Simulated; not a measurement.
# Counting the atoms in a cell of Ti

Ti (space group I4/mmm, No. 139); a = 3.373 Å and c = 2.905 Å. Cell and atoms were relaxed with PBEsol.

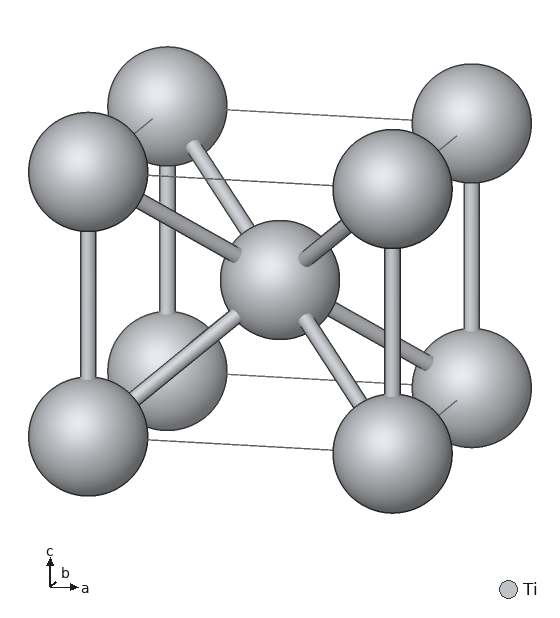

An atom on a face belongs half to this cell, one on an edge a quarter and one at a corner an eighth, since the neighbouring cells share it. That gives:

```
element        place  drawn  share of each  atoms
     Ti  at a corner      8            1/8      1
     Ti       inside      1              1      1
```

So the cell holds 2 Ti.

Its volume is 33.05 Å³ and the atoms in it weigh 95.73 u, so the density is 95.73 × 1.6605 / 33.05 = 4.81 g/cm³.

This is not the usual form of Ti, which has the space group P6₃/mmc.

Run time: 4.1 s on 4 threads of Arm Neoverse V2, shared host (cell relaxation, PBEsol, Ti, 1 atom, k-mesh 18×18×18, cutoff 420 eV).
